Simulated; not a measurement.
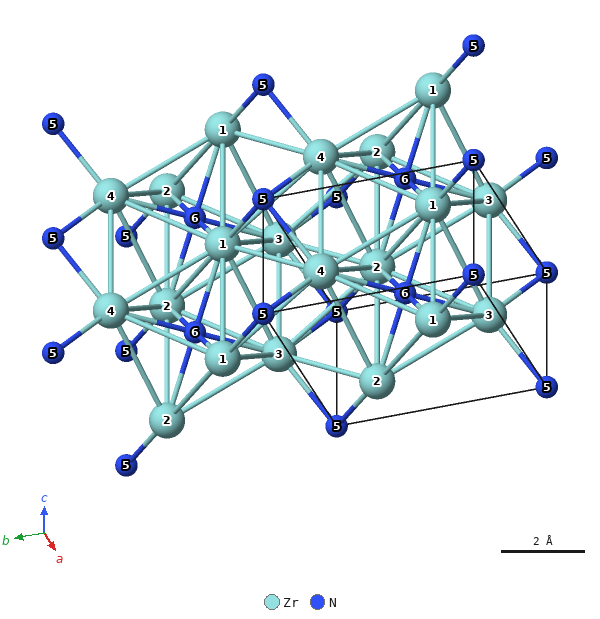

Fig. 1: The structure (ball-and-stick view of the cell of the calculation, repeated 1 × 2 × 2, seen at an oblique angle; atoms are numbered from 1 in the order of the input). Near neighbours in the crystal (not all of them lie inside the picture): Zr has 3 N at 2.27 Å and 11 Zr at 3.12 to 3.30 Å; N has 6 Zr at 2.27 Å.

# Single-point calculation, with input and output: Zr2N

Zr2N (P4₂/mnm, 6 atoms in the cell), computed with DFT, r2SCAN, dispersion d3bj, plane waves, PAW, no spin polarisation.

The structure derives from a Materials Project entry. Figures and captions count atoms from 1; the log counts them from 0 in places.

**Output**
```
Warning: the engine holds no damping parameters fitted to this dispersion correction and functional, so the run takes those fitted to r2scan beside the three-body term, which d3bj leaves out (hamiltonian.dispersion, under Limitations)
Engine: dft, x86_64-unknown-linux-gnu
Pseudopotentials: kind: paw
Pseudopotential: Zr, paw, valence charge 12, recommended cutoff 500 eV (meta_gga), Zr.paw
Pseudopotential: N, paw, valence charge 5, recommended cutoff 500 eV (meta_gga), N.paw
Functional definition: r2SCAN
  parameter k0 = 0.174
  parameter k1 = 0.065
  parameter a1 = 4.9479
  exchange = r2scan_x(k0 = k0, k1 = k1, a1 = a1)
  correlation = r2scan_c
Crystal: 6 atoms, lattice volume = 96.850 Å³
Basis set: ecut = 500 eV, 2457 PW (Γ), exchange–correlation on 160×160×100 points (64 copies of the dense FFT grid, shifted against one another)
Bands: 35, of which v1, the nominal top of the filled ones, is band 29 counted from 1 (28 counted from 0)
Symmetry: 16 space group operations
Space group: P42/mnm (ITA 136), of the structure as read, at distance tolerance 4.6e-5 Å
k-points: 90 of 640
Non-local potential: Zr, projectors of the file, l = 0: 3, l = 1: 2, l = 2: 2, l = 3: 2
Non-local potential: N, projectors of the file, l = 0: 2, l = 1: 2, l = 2: 1
PAW form: soft (Blöchl's): semilocal exchange-correlation on the pseudo side does not see the compensation charge
PAW frozen core: Zr, regenerated for the run's functional (the file was generated under x = pbe(κ = 0.804, μ = 0.2195149727645171), c = pbe(β = 0.06672455060314922))
PAW frozen core: N, regenerated for the run's functional (the file was generated under x = pbe(κ = 0.804, μ = 0.2195149727645171), c = pbe(β = 0.06672455060314922))
PAW one-centre angular grid: Zr, 590 points (default); XC on 160 Gauss nodes
PAW one-centre angular grid: N, 302 points (default); XC on 160 Gauss nodes
Initial density: superposition of atomic densities (neutral atoms: chi_scale 0, normalization atom), corrected by the library's trained network
Initial wavefunctions: pseudopotential atomic-orbital guess
Functional: x = r2scan, c = r2scan; τ floored in thin density (d = 2e-4 eV/Å³)
SCF iter   1: F=—  HF=-17559.160212 eV  |F-HF|=—  |Δ(HF+E_count)|=         —  Δρ=1.56e-2  dr2=3.03e-1  dr2_τ=2.73e-1  ethr=1.77e-3  ⟨swp⟩=5.0  Hψ=12813  notcnv=0  defer=1
preconditioner: auto → Kerker (q_TF=auto, 2.505 Å⁻¹)  [metal: Δε(μ)=0.038 eV  Ē_g=7.260 eV  σ=0.100 eV  W_gap=0.21  n_scr=22 (ndim 8)  ℏωp=19.2 eV  f_vac=0.000  D(μ)=2.13/eV (n_scr^D=10)]
SCF iter   2: F=—  HF=-17559.327563 eV  |F-HF|=—  |Δ(HF+E_count)|=   1.67e-1  Δρ=7.74e-3  dr2=5.62e-2  dr2_τ=5.16e-3  ethr=5.23e-4  ⟨swp⟩=2.0  Hψ=5478  notcnv=0  defer=104
SCF iter   3: F=—  HF=-17559.326930 eV  |F-HF|=—  |Δ(HF+E_count)|=   6.33e-4  Δρ=2.88e-3  dr2=6.21e-3  dr2_τ=3.75e-4  ethr=9.68e-5  ⟨swp⟩=2.1  Hψ=4237  notcnv=0  defer=104
SCF iter   4: F=—  HF=-17559.328086 eV  |F-HF|=—  |Δ(HF+E_count)|=   1.16e-3  Δρ=8.08e-4  dr2=7.49e-4  dr2_τ=4.64e-5  ethr=1.07e-5  ⟨swp⟩=2.3  Hψ=4509  notcnv=0  defer=104
SCF iter   5: F=—  HF=-17559.328147 eV  |F-HF|=—  |Δ(HF+E_count)|=   6.14e-5  Δρ=3.56e-4  dr2=1.86e-4  dr2_τ=1.04e-5  ethr=1.29e-6  ⟨swp⟩=2.0  Hψ=4252  notcnv=0  defer=104
SCF iter   6: F=—  HF=-17559.328112 eV  |F-HF|=—  |Δ(HF+E_count)|=   3.54e-5  Δρ=6.63e-5  dr2=8.10e-6  dr2_τ=5.56e-8  ethr=3.20e-7  ⟨swp⟩=2.0  Hψ=3955  notcnv=0  defer=104
SCF iter   7: F=—  HF=-17559.328108 eV  |F-HF|=—  |Δ(HF+E_count)|=   3.74e-6  Δρ=1.82e-5  dr2=5.06e-7  dr2_τ=1.44e-8  ethr=1.40e-8  ⟨swp⟩=2.0  Hψ=4682  notcnv=0  defer=104
SCF iter   8: F=-17559.328108 eV  HF=-17559.328108 eV  |F-HF|=1.04e-9  |Δ(HF+E_count)|=   4.58e-8  Δρ=1.47e-6  dr2=1.72e-9  dr2_τ=2.14e-10  ethr=1.72e-10  ⟨swp⟩=10.2  Hψ=12365  notcnv=0
SCF 1 converged in 8 iterations: F = -17559.328108 eV  dr2 = 1.72e-9
  greatest PAW one-centre occupation: 0.990 electrons in one spin orbital (limit 2), on the Zr atom at site 1 (counted from 0), in its partial waves of l = 1
SCF converged after 8 iterations
Free energy (F): -17559.328108 eV
Harris-Foulkes:  -17559.328108 eV  (|F-HF|=1.04e-9)
Internal energy: -17559.317547 eV  (E = F + TS)
E sigma→0 (E₀):  -17559.322828 eV
Entropy (-TS):   -0.010561 eV (-1.760 meV/atom)
Fermi energy:    15.012369 eV
--- Per-component energies (eV) ---
  E_band       = -332.435617
  E_kinetic    = 1597.454146
  E_local      = -2736.244486  (includes V_loc(G=0)·N_el)
  E_nonlocal   = 403.120058
  E_hartree    = 861.063926
  E_xc         = -745.740445
  E_vxc        = -1017.968162  (∫ρ·V_xc dr)
  E_paw        = -12139.698594  (= ΣΔE_a)
  E_vpaw       = -360.191893  (= ΣTr[D̂ρ^β])
  E_aug_tail   = 0.000069  (compensation charges beyond the density's cutoff)
  E_vtau       = 59.266113  (kinetic-family band-sum trace: ∫τ·v_τ [+ j·A + Jᵃ·Aᵃ] dr)
  E_ewald      = -4797.285746
  E_disp       = -1.268379  (pairwise vdW)
  E_core_change = -0.718096  (= ΣΔE_core)
  E_smearing   = -0.010561  (= −TS)
  E_closure    = 0.000000  (closes the sum)
  Σ components = -17559.328108   (vs F -17559.328108, Δ=0.00e0)
--- Forces (eV/Å), atoms counted from 1 ---
  atom   1  Zr     0.00019375     0.00019375    -0.00000000
  atom   2  Zr    -0.00019375    -0.00019375     0.00000000
  atom   3  Zr     0.00019375    -0.00019375    -0.00000000
  atom   4  Zr    -0.00019375     0.00019375     0.00000000
  atom   5  N      0.00000000    -0.00000000     0.00000000
  atom   6  N     -0.00000000     0.00000000    -0.00000000
  max |Σ_I F_I| component: 1.21e-17 eV/Å
--- Stress (GPa, compression-positive) ---
       -2.141511      -0.000000       0.000000
       -0.000000      -2.141511       0.000000
        0.000000       0.000000      -2.131185
  P = ⅓ Tr σ = -2.1381 GPa (-21.381 kbar)
--- Band table (eV; the first three rows and the last of 90) ---
  k-point 0: bands = ["-35.4676", "-35.3215", "-35.3215", "-35.2614", "-13.6972", "-13.0968", "-12.9991", "-12.9991", "-12.7473", "-12.5711", "-12.4769", "-12.4769", "-12.3489", "-12.3458", "-12.3458", "-12.3178", "-1.3445", "0.1993", "8.8865", "8.8865", "9.6004", "10.6520", "10.6520", "10.9256", "11.4713", "12.9756", "15.1111", "15.7739", "15.9181", "16.0467", "16.0467", "16.4622", "16.6027", "16.6027", "17.4914"]
  k-point 1: bands = ["-35.4589", "-35.3179", "-35.3179", "-35.2627", "-13.6672", "-13.0744", "-12.9790", "-12.9790", "-12.7837", "-12.5895", "-12.5249", "-12.5249", "-12.4131", "-12.3545", "-12.3545", "-12.3330", "-1.2825", "0.1778", "9.0398", "9.0398", "9.4411", "10.6592", "10.6592", "11.1690", "11.3511", "13.1226", "14.9607", "15.3065", "15.3065", "15.4477", "16.1363", "16.6823", "17.2397", "17.2397", "17.6212"]
  k-point 2: bands = ["-35.4347", "-35.3084", "-35.3084", "-35.2675", "-13.5833", "-13.0102", "-12.9222", "-12.9222", "-12.8718", "-12.6629", "-12.6448", "-12.6448", "-12.5634", "-12.3855", "-12.3855", "-12.3783", "-1.1193", "0.1053", "9.2061", "9.4284", "9.4284", "10.6691", "10.6691", "11.0338", "11.7058", "13.5056", "14.4947", "14.4947", "14.6019", "14.9157", "16.4730", "17.2947", "17.6653", "17.6653", "17.8462"]
  k-point 89: bands = ["-35.3212", "-35.3212", "-35.2877", "-35.2877", "-13.4922", "-13.4922", "-13.1965", "-13.1965", "-12.6074", "-12.6074", "-12.5938", "-12.5938", "-12.5892", "-12.5892", "-12.4455", "-12.4455", "-0.5151", "-0.5151", "9.8189", "9.8189", "9.9950", "9.9950", "10.2902", "10.2902", "13.3851", "13.3851", "14.2073", "14.2073", "14.6300", "14.6300", "16.1704", "16.1704", "17.6727", "17.6727", "19.0762"]
```

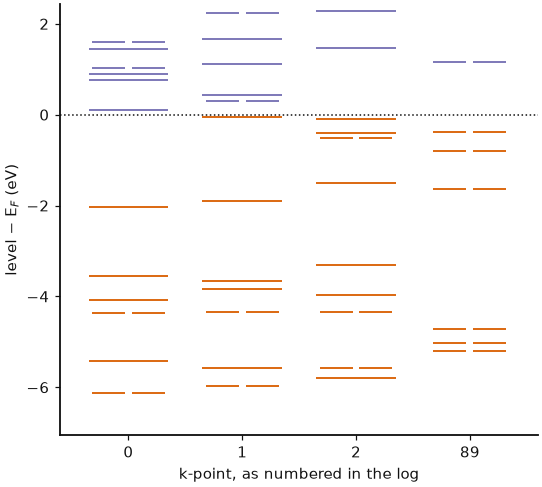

Fig. 2: Kohn–Sham levels near the Fermi level (dotted) at the few k-points that the log prints; levels within 0.02 eV of each other stand side by side. The system is metallic on the full mesh.

This output came from the following input.

**Input file**
```yaml
crystal:
  lattice:
    - [5.4170524551, 0.0, 0.0]
    - [0.0, 5.4170524551, 0.0]
    - [0.0, 0.0, 3.300444479]
  atoms:
    - { symbol: Zr, position: [0.2965720822, 0.2965720822, 0.0] }
    - { symbol: Zr, position: [0.7034279178, 0.7034279178, 0.0] }
    - { symbol: Zr, position: [0.7965720822, 0.2034279178, 0.5] }
    - { symbol: Zr, position: [0.2034279178, 0.7965720822, 0.5] }
    - { symbol: "N", position: [0.0, 0.0, 0.0] }
    - { symbol: "N", position: [0.5, 0.5, 0.5] }
basis:
  ecutwfc: 500
kpoints:
  mp_grid: { grid: [8, 8, 10] }
hamiltonian:
  xc: r2scan
  dispersion: d3bj
scf:
  occupations: { method: gaussian, width: 0.1 }
output:
  forces: true
  eigenvalues: true
  stress: true
```

Run as:
```bash
dft run input.yaml --threads 1 --pin off --max-ram 2560MiB --backend cpu --events-out ev --progress --plain --runs-dir out
```

**Summary**

| quantity | value |
| --- | --- |
| outcome | converged |
| space group (tolerance 0.01 Å) | P4₂/mnm (136) |
| electrons treated | 58 |
| free energy | −17559.3281 eV |
| Fermi energy | 15.012 eV |
| gap on the k-point mesh | none (metallic) |
| pressure | −2.14 GPa |
| largest force (length of the vector) | under 0.001 eV/Å |
| hardware | 1 thread of AMD EPYC (Zen 3), 189 GiB of memory available, shared host |
| wall time | 59 s |
| peak memory | 0.72 GiB |

**Remarks**

Settings chosen away from the usual ones: hamiltonian.dispersion set to d3bj. Notes on the run: the dispersion correction has no parameters fitted for this combination and takes those fitted for r2SCAN with other terms.
